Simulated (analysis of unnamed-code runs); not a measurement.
# Charge states of O_i in MgO

An O interstitial, placed in a void with 8 neighbours (O_i) in MgO (Fm3̄m), in a supercell of 54 atoms. The total energies were computed with PBEsol in SIESTA. Zero on the horizontal axis is the valence edge.

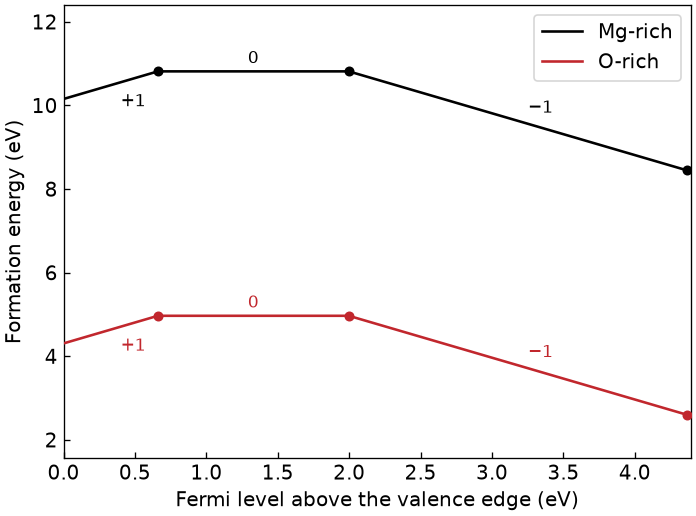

As the Fermi level rises through the gap, the lowest state goes +1 → 0 → −1 → −2. The transition levels are ε(+1/0) = 0.66 eV, ε(0/−1) = 2.00 eV and ε(−1/−2) = 4.37 eV above the valence edge. ε(−1/−2) lies so close to a band edge that a cell of 54 atoms can't tell it from a shallow level. Going from Mg-rich to O-rich conditions lowers all formation energies by 5.85 eV and leaves the transition levels where they are. Compounds other than the host aren't considered in these limits. Charge states from +1 to −2 were run. Only this site was run; in some charge states another one may be lower. Charged states carry corrections for the periodic images and the potential's zero, of up to 1.42 eV. PBEsol gives a gap of 4.39 eV, probably less than the measured one, and it can misplace deep levels by an eV or more. The host's structure is taken as given; whether MgO has it at room conditions isn't tested.

Measured cost of this study's runs, whether or not they are used above (SIESTA, basis DZP), all on 1 thread of Arm Neoverse V1, shared host:

| run | level | formula | atoms | charge | runs | wall time |
| --- | --- | --- | --- | --- | --- | --- |
| SCF | PBEsol | MgO | 2 | 0 | 2 | 26 s each |
| SCF | PBEsol | MgO | 54 | 0 | 2 | 96 s to 2.1 min each |
| relaxation | PBEsol | Mg27O28 | 55 | -2 | 1 | 15 min |
| relaxation | PBEsol, spin-polarised | Mg27O28 | 55 | 0 | 1 | 32 min |
| relaxation | PBEsol, spin-polarised | Mg27O28 | 55 | -1 | 1 | 40 min |
| relaxation | PBEsol, spin-polarised | Mg27O28 | 55 | +1 | 2 | 21 to 26 min each |
| relaxation | PBEsol | Mg27O28 | 55 | 0 | 1 | 56 min |
| SCF | PBEsol | Mg27O28 | 55 | -2 | 1 | 3 min |
| SCF | PBEsol | Mg27O28 | 55 | 0 | 1 | 3.9 min |
| SCF | PBEsol, spin-polarised | Mg27O28 | 55 | -1 | 1 | 5.1 min |
| SCF | PBEsol, spin-polarised | Mg27O28 | 55 | 0 | 1 | 5.3 min |
| SCF | PBEsol, spin-polarised | Mg27O28 | 55 | +1 | 2 | 5.6 to 11 min each |
